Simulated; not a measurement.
# AsH (triplet): the correlation ladder at distance As1–H2 = 1.531 Å, cc-pVTZ

How much of the correlation energy of AsH (triplet) does each wave-function method recover here?

Computed with an electronic-structure code, Gaussian basis. Level: cc-pVTZ, core rule «outside noble gas», up to 14 orbitals frozen.

Plan: UHF; CCSD(T) on ROHF; CCSD(T) on UHF; BCCD(T) on ROHF; CISD as a restricted active space (open shells left free, so some higher excitations enter); CCSDT(Q) on ROHF; CCSDT(Q) on UHF; CCSDTQ on ROHF; CASSCF and MRCISD+Q, 4 electrons in 4 orbitals; CASSCF and NEVPT2, 4 electrons in 4 orbitals; CASSCF and MRCISD+Q, 6 electrons in 5 orbitals; CASSCF and NEVPT2, 6 electrons in 5 orbitals; Full CI.

2 further runs of the same task are left out: 1 for a known fault of the program, 1 that didn't finish. Runs told in other sessions of the task aren't counted.

## (1) What is computed

The geometry derives from a PBE0/def2-TZVP stationary point (not a proven minimum). One bond is set to the value named and the two fragments are kept rigid. No spin-orbit coupling is included. The filled d shell of As may be among the frozen orbitals whatever the setting's name suggests.

2 atoms, charge 0, spin multiplicity 3.

Atoms are counted from 1 here; the program's logs count them from 0.

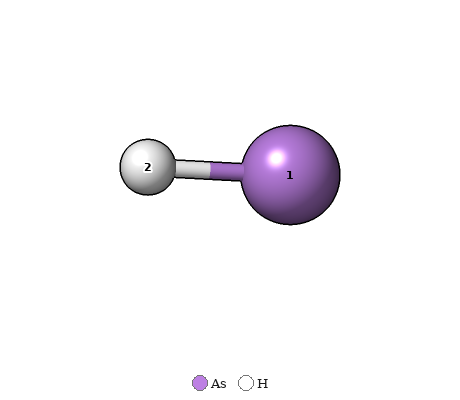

The structure; arsenic purple, hydrogen white; atoms are numbered from 1 in the order of the file.

Coordinates:

```xyz
2
charge 0, multiplicity 3
As    0.0000    0.0000    0.0000
H     0.0000    0.0000    1.5314
```

In the tables R marks a restricted open-shell determinant and U an unrestricted one; 'pair' is the active space of 4 electrons in 4 orbitals; 'valence' is the active space of 6 electrons in 5 orbitals; energies count from the table's Hartree-Fock row.

## (2) UHF

Contents of in.yaml:

```yaml
crystal:
  periodic: [false, false, false]
  atoms:
    - {symbol: As, position_ang: [0.000000, 0.000000, 0.000000]}
    - {symbol: H, position_ang: [0.000000, 0.000000, 1.531400]}
basis:
  gaussian: {orbitals: cc-pVTZ}
magnetization: {spin_polarized: true, initial_magnetization: 2}
hamiltonian: {xc: hf}
output: {orbitals: {seedname: orbitals}}
```

Started as:

```sh
> dft run in.yaml --threads 1 --pin off --events-out ev --progress --plain --max-ram 4096MiB --backend cpu
```

The program printed:

```text
Functional definition: HF
  name "HF"
  cite "Fock, Z. Phys. 61, 126 (1930) doi:10.1007/BF01340294"
  parent pbe
  exchange = exact_x
  correlation = 0
361 factors; integrals over basis functions are off by at most 7.3e-4 eV
mean field evaluation 1: about -60811.8292 eV, gradient 5.3e0 eV
mean field evaluation 2: about -60811.8299 eV, gradient 5.3e0 eV
mean field evaluation 4: about -60812.1904 eV, gradient 5.1e-1 eV
mean field evaluation 8: about -60812.1943 eV, gradient 7.3e-4 eV
mean field -60812.19434397 eV, -2234.8069221549 hartree, gradient 5.7e-6 eV, S^2 2.019871; 0 other end points of the search recorded, 0 dependent functions left out
reference -60812.19434397 eV, -2234.8069221549 hartree; 18, 16 occupied and 39, 41 virtual orbitals, 361 factors
Total energy: -60812.19434397 eV, -2234.8069221549 hartree
```

Wall time 0.42 s (1 thread of AMD EPYC 7R13, shared host).

From the report: ⟨S²⟩ of the determinant 2.020 (pure triplet: 2.00).

## (3) CCSD(T) on ROHF

Contents of in.yaml:

```yaml
crystal:
  periodic: [false, false, false]
  atoms:
    - {symbol: As, position_ang: [0.000000, 0.000000, 0.000000]}
    - {symbol: H, position_ang: [0.000000, 0.000000, 1.531400]}
basis:
  gaussian: {orbitals: cc-pVTZ}
magnetization: {spin_polarized: false, initial_magnetization: 2}
correlation: {method: ccsd_t, electrons: outside_noble_gas}
output: {forces: true}
```

Same command.

The program printed (excerpt; [...] marks lines left out):

```text
Functional definition: HF
  name "HF"
  cite "Fock, Z. Phys. 61, 126 (1930) doi:10.1007/BF01340294"
  parent pbe
[...]
361 factors; integrals over basis functions are off by at most 7.3e-4 eV
[...]
mean field -60812.02844139 eV, -2234.8008253479 hartree, gradient 2.4e-6 eV, S^2 2.000000; 0 other end points of the search recorded, 0 dependent functions left out
14 core orbitals not correlated: weight in the atoms' cores, before any rotation towards them, 1.000 or more for the frozen orbitals, at most 0.000 for the correlated occupied ones
reference -60812.02844139 eV, -2234.8008253479 hartree; 4, 2 occupied and 39, 41 virtual orbitals, 361 factors
second order -2.70722245 eV of doubles, -0.08640326 eV of singles
cycle   1  -3.19331499 eV  change   -4.0e-1 eV  update   4.6e-2
[...]
cycle  11  -3.32549542 eV  change    2.2e-7 eV  update   6.0e-7
perturbative correction -0.10410769 eV, -0.0038258871 hartree
[...]
Total energy: -60815.45804450 eV, -2234.9268609375 hartree
Atom 0 at     0.000000     0.000000     0.000000 Å, force     0.000000     0.000000    -0.068106 eV/Å
Atom 1 at     0.000000     0.000000     1.531400 Å, force     0.000000     0.000000     0.068106 eV/Å
Dipole moment:    -0.000000     0.000000     0.051955 e Å
```

It took 2 s on 1 thread of AMD EPYC 7R13, shared host.

From the report: correlation -3.4296 eV; T1 0.019; largest double amplitude 0.06.

## (4) CCSD(T) on UHF

in.yaml, as its differences from that of step 3:

```diff
@@ -7,3 +7,3 @@
   gaussian: {orbitals: cc-pVTZ}
-magnetization: {spin_polarized: false, initial_magnetization: 2}
+magnetization: {spin_polarized: true, initial_magnetization: 2}
 correlation: {method: ccsd_t, electrons: outside_noble_gas}
```

The command is unchanged.

The program printed (excerpt; [...] marks lines left out):

```text
Functional definition: HF
  name "HF"
  cite "Fock, Z. Phys. 61, 126 (1930) doi:10.1007/BF01340294"
  parent pbe
[...]
361 factors; integrals over basis functions are off by at most 7.3e-4 eV
[...]
mean field -60812.19434397 eV, -2234.8069221549 hartree, gradient 2.5e-6 eV, S^2 2.019871; 0 other end points of the search recorded, 0 dependent functions left out
14 core orbitals not correlated: weight in the atoms' cores, before any rotation towards them, 1.000 or more for the frozen orbitals, at most 0.000 for the correlated occupied ones
reference -60812.19434397 eV, -2234.8069221549 hartree; 4, 2 occupied and 39, 41 virtual orbitals, 361 factors
second order -2.60888798 eV of doubles, -0.00000000 eV of singles
cycle   1  -3.01591484 eV  change   -4.1e-1 eV  update   5.0e-2
[...]
cycle  10  -3.17367803 eV  change   -8.4e-7 eV  update   8.2e-7
perturbative correction -0.09962176 eV, -0.0036610321 hartree
[...]
Total energy: -60815.46764375 eV, -2234.9272137034 hartree
Atom 0 at     0.000000     0.000000     0.000000 Å, force    -0.000000    -0.000000    -0.068784 eV/Å
Atom 1 at     0.000000     0.000000     1.531400 Å, force     0.000000     0.000000     0.068784 eV/Å
Dipole moment:    -0.000000    -0.000000     0.052063 e Å
```

Run time: 1.8 s. Hardware: 1 thread of AMD EPYC 7R13, shared host.

From the report: ⟨S²⟩ of the determinant 2.020 (pure triplet: 2.00); correlation -3.2733 eV; T1 0.014; largest double amplitude 0.06.

## (5) BCCD(T) on ROHF

Contents of in.yaml:

```yaml
crystal:
  periodic: [false, false, false]
  atoms:
    - {symbol: As, position_ang: [0.000000, 0.000000, 0.000000]}
    - {symbol: H, position_ang: [0.000000, 0.000000, 1.531400]}
basis:
  gaussian: {orbitals: cc-pVTZ}
magnetization: {spin_polarized: false, initial_magnetization: 2}
correlation: {method: bccd_t, electrons: outside_noble_gas}
```

Same command.

The program printed (excerpt; [...] marks lines left out):

```text
Functional definition: HF
  name "HF"
  cite "Fock, Z. Phys. 61, 126 (1930) doi:10.1007/BF01340294"
  parent pbe
[...]
361 factors; integrals over basis functions are off by at most 7.3e-4 eV
[...]
mean field -60812.02844139 eV, -2234.8008253479 hartree, gradient 2.4e-6 eV, S^2 2.000000; 0 other end points of the search recorded, 0 dependent functions left out
14 core orbitals not correlated: weight in the atoms' cores, before any rotation towards them, 1.000 or more for the frozen orbitals, at most 0.000 for the correlated occupied ones
reference -60812.02844139 eV, -2234.8008253479 hartree; 4, 2 occupied and 39, 41 virtual orbitals, 361 factors
second order -2.70722245 eV of doubles, -0.08640326 eV of singles
cycle   1  -3.20189844 eV  change   -4.1e-1 eV  update   4.6e-2
[...]
cycle   9  -3.32660260 eV  change    1.9e-6 eV  update   3.6e-6
perturbative correction -0.10310124 eV, -0.0037889005 hartree
Total energy: -60815.45814523 eV, -2234.9268646390 hartree
```

Run time: 1.2 s. Hardware: 1 thread of AMD EPYC 7R13, shared host.

From the report: correlation -3.4297 eV; largest double amplitude 0.06.

## (6) CISD as a restricted active space (open shells left free, so some higher excitations enter)

in.yaml, as its differences from that of step 5:

```diff
@@ -8,2 +8,2 @@
 magnetization: {spin_polarized: false, initial_magnetization: 2}
-correlation: {method: bccd_t, electrons: outside_noble_gas}
+correlation: {active_space: {ras: {orbitals: [2, 2, 39], electrons: 6, max_holes: 2, max_particles: 2}, fixed_orbitals: true}}
```

Launched as before.

The program printed:

```text
Functional definition: HF
  name "HF"
  cite "Fock, Z. Phys. 61, 126 (1930) doi:10.1007/BF01340294"
  parent pbe
  exchange = exact_x
  correlation = 0
361 factors; integrals over basis functions are off by at most 7.3e-4 eV
mean field evaluation 1: about -60811.7456 eV, gradient 5.8e0 eV
mean field evaluation 2: about -60811.7455 eV, gradient 5.8e0 eV
mean field evaluation 4: about -60812.0262 eV, gradient 9.2e-1 eV
mean field evaluation 8: about -60812.0284 eV, gradient 3.7e-4 eV
mean field -60812.02844139 eV, -2234.8008253479 hartree, gradient 2.4e-6 eV, S^2 2.000000; 0 other end points of the search recorded, 0 dependent functions left out
reference -60812.02844139 eV, -2234.8008253479 hartree; 18, 16 occupied and 39, 41 virtual orbitals, 361 factors
state -60815.27869448 eV, -2234.9202699457 hartree
Total energy: -60815.27869448 eV, -2234.9202699457 hartree
```

Run time: 0.94 s. Hardware: 1 thread of AMD EPYC 7R13, shared host.

From the report: 15,506 determinants.

## (7) CCSDT(Q) on ROHF

in.yaml, as its differences from that of step 6:

```diff
@@ -8,2 +8,2 @@
 magnetization: {spin_polarized: false, initial_magnetization: 2}
-correlation: {active_space: {ras: {orbitals: [2, 2, 39], electrons: 6, max_holes: 2, max_particles: 2}, fixed_orbitals: true}}
+correlation: {method: ccsdt_q, electrons: outside_noble_gas}
```

The command is unchanged.

The program printed (excerpt; [...] marks lines left out):

```text
Functional definition: HF
  name "HF"
  cite "Fock, Z. Phys. 61, 126 (1930) doi:10.1007/BF01340294"
  parent pbe
[...]
599 factors; integrals over basis functions are off by at most 2.1e-7 eV
[...]
mean field -60812.02844600 eV, -2234.8008255171 hartree, gradient 1.9e-6 eV, S^2 2.000000; 0 other end points of the search recorded, 0 dependent functions left out
14 core orbitals not correlated: weight in the atoms' cores, before any rotation towards them, 1.000 or more for the frozen orbitals, at most 0.000 for the correlated occupied ones
reference -60812.02844600 eV, -2234.8008255171 hartree; 4, 2 occupied and 39, 41 virtual orbitals, 599 factors
second order -2.70723571 eV of doubles, -0.08640332 eV of singles
cycle   1  -3.19331218 eV  change   -4.0e-1 eV  update   5.3e-2
[...]
cycle  14  -3.44856955 eV  change    3.1e-7 eV  update   1.2e-7
perturbative correction -0.00267428 eV, -0.0000982779 hartree
Total energy: -60815.47968983 eV, -2234.9276563885 hartree
```

Wall time 12 s (1 thread of AMD EPYC 7R13, shared host); peak memory 0.29 GiB.

From the report: correlation -3.4512 eV; T1 0.019; largest double amplitude 0.06.

## (8) CCSDT(Q) on UHF

in.yaml, as its differences from that of step 7:

```diff
@@ -7,3 +7,3 @@
   gaussian: {orbitals: cc-pVTZ}
-magnetization: {spin_polarized: false, initial_magnetization: 2}
+magnetization: {spin_polarized: true, initial_magnetization: 2}
 correlation: {method: ccsdt_q, electrons: outside_noble_gas}
```

The command is unchanged.

The program printed (excerpt; [...] marks lines left out):

```text
Functional definition: HF
  name "HF"
  cite "Fock, Z. Phys. 61, 126 (1930) doi:10.1007/BF01340294"
  parent pbe
[...]
599 factors; integrals over basis functions are off by at most 2.1e-7 eV
[...]
mean field -60812.19434876 eV, -2234.8069223312 hartree, gradient 2.5e-6 eV, S^2 2.019871; 0 other end points of the search recorded, 0 dependent functions left out
14 core orbitals not correlated: weight in the atoms' cores, before any rotation towards them, 1.000 or more for the frozen orbitals, at most 0.000 for the correlated occupied ones
reference -60812.19434876 eV, -2234.8069223312 hartree; 4, 2 occupied and 39, 41 virtual orbitals, 599 factors
second order -2.60889999 eV of doubles, -0.00000000 eV of singles
cycle   1  -3.01591159 eV  change   -4.1e-1 eV  update   5.6e-2
[...]
cycle  14  -3.29263247 eV  change    5.0e-7 eV  update   1.7e-7
perturbative correction -0.00246061 eV, -0.0000904258 hartree
Total energy: -60815.48944185 eV, -2234.9280147686 hartree
```

It took 10 s on 1 thread of AMD EPYC 7R13, shared host; peak memory 0.27 GiB.

From the report: ⟨S²⟩ of the determinant 2.020 (pure triplet: 2.00); correlation -3.2951 eV; T1 0.014; largest double amplitude 0.06.

## (9) CCSDTQ on ROHF

Contents of in.yaml:

```yaml
crystal:
  periodic: [false, false, false]
  atoms:
    - {symbol: As, position_ang: [0.000000, 0.000000, 0.000000]}
    - {symbol: H, position_ang: [0.000000, 0.000000, 1.531400]}
basis:
  gaussian: {orbitals: cc-pVTZ}
magnetization: {spin_polarized: false, initial_magnetization: 2}
correlation: {method: ccsdtq, electrons: outside_noble_gas}
```

Started as:

```sh
> dft run in.yaml --threads 2 --pin off --events-out ev --progress --plain --max-ram 24576MiB --backend cuda --devices 0, --max-vram 18GiB
```

The program printed (excerpt; [...] marks lines left out):

```text
Functional definition: HF
  name "HF"
  cite "Fock, Z. Phys. 61, 126 (1930) doi:10.1007/BF01340294"
  parent pbe
[...]
599 factors; integrals over basis functions are off by at most 2.1e-7 eV
[...]
mean field -60812.02844600 eV, -2234.8008255171 hartree, gradient 1.9e-6 eV, S^2 2.000000; 0 other end points of the search recorded, 0 dependent functions left out
14 core orbitals not correlated: weight in the atoms' cores, before any rotation towards them, 1.000 or more for the frozen orbitals, at most 0.000 for the correlated occupied ones
reference -60812.02844600 eV, -2234.8008255171 hartree; 4, 2 occupied and 39, 41 virtual orbitals, 599 factors
second order -2.70723571 eV of doubles, -0.08640332 eV of singles
cycle   1  -3.19331324 eV  change   -4.0e-1 eV  update   5.4e-2
[...]
cycle  14  -3.45167932 eV  change    3.3e-7 eV  update   2.8e-7
Total energy: -60815.48012532 eV, -2234.9276723926 hartree
```

It took 28 s on 1 × H100 (card shared with other runs) with 2 threads of AMD EPYC 7R13, shared host; peak host memory 0.83 GiB.

From the report: correlation -3.4517 eV; T1 0.019; largest double amplitude 0.06.

(Continued in part 2 of 2.)
